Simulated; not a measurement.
# ε₂ of NaCl: LDA, PBE and r²SCAN compared

NaCl, cubic, space group Fm3̄m (No. 225), a = 5.620 Å. The same cell was run with LDA, PBE and r²SCAN on 8 × 8 × 8 k-points, from independent transitions between the bands. The plot shows ε₂.

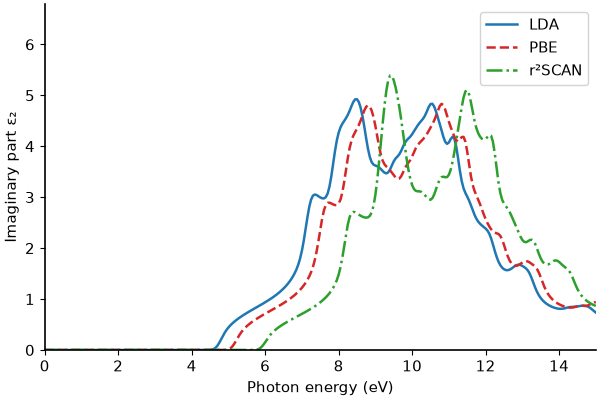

| functional | smallest vertical gap (eV) | ε∞ | one peak of ε₂ (eV) |
| --- | --- | --- | --- |
| LDA | 4.73 | 2.89 | 8.5 |
| PBE | 5.15 | 2.76 | 8.8 |
| r²SCAN | 5.94 | 2.58 | 9.4 |

r²SCAN opens the widest vertical gap, 5.94 eV, 1.21 eV more than LDA, and has the lowest ε∞. Moved up by 1.15 eV, the curve of LDA stays within 14 % of the tallest peak from that of r²SCAN. Small bumps can be left over from the k-mesh. The attraction between electron and hole is left out; with a gap this wide it binds excitons that shape the first part of a measured spectrum. Local fields are left out. All of these functionals as a rule give too small a gap.

Unless a measurement is named, the values are calculated.

Run times and hardware (SCF and optical response, NaCl, 2 atoms, k-mesh 7×7×7, dense mesh 8×8×8), all on 4 threads of Arm Neoverse V2, shared host:

| level | cutoff | wall time |
| --- | --- | --- |
| PBE | 420 eV | 2.9 s |
| LDA | 420 eV | 2.9 s |
| r2SCAN | 500 eV | 4.8 s |
